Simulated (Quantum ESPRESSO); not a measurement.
# Neighbours in In₂NiS₄, shell by shell

In₂NiS₄ (space group Fd3̄m, No. 227), a = 10.499 Å. This is the relaxed structure, by PBE in Quantum ESPRESSO.

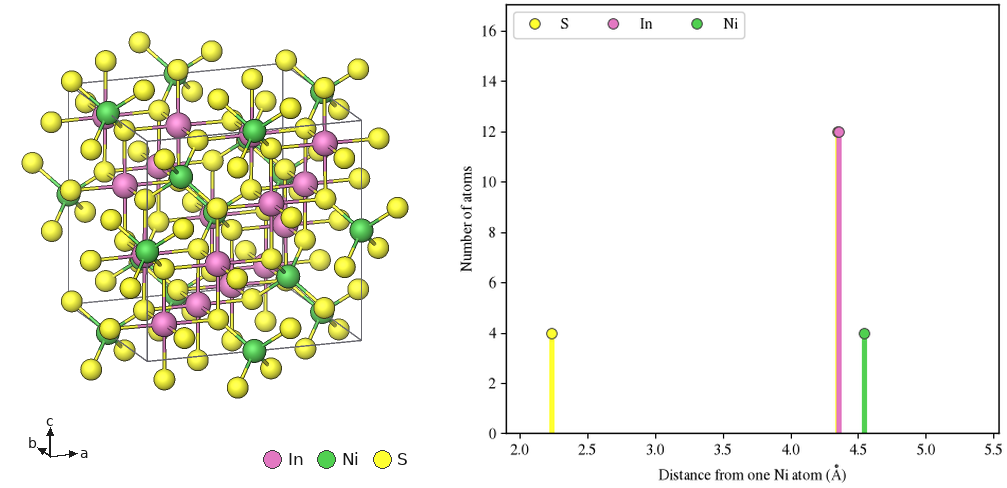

Counting outward from one Ni, the atoms come in shells: 4 S at 2.24 Å, 12 S at 4.35 Å, 12 In at 4.35 Å and 4 Ni at 4.55 Å. A pair distribution function has its peaks at these distances, each broadened by the atoms' motion. The nearest other Ni atoms lie 4.55 Å away, 2.03 times as far as the first shell.

| distance (Å) | element | atoms |
| --- | --- | --- |
| 2.238 | S | 4 |
| 4.347 | S | 12 |
| 4.353 | In | 12 |
| 4.546 | Ni | 4 |

Run time: 25 min on 4 MPI ranks of Arm Neoverse V2, shared host (Quantum ESPRESSO's pw.x, cell relaxation, PBE, spin-polarised, In2NiS4, 14 atoms, k-mesh 4×4×4, cutoff 612.3 eV).

[This study's Quantum ESPRESSO runs used version 7.5.]
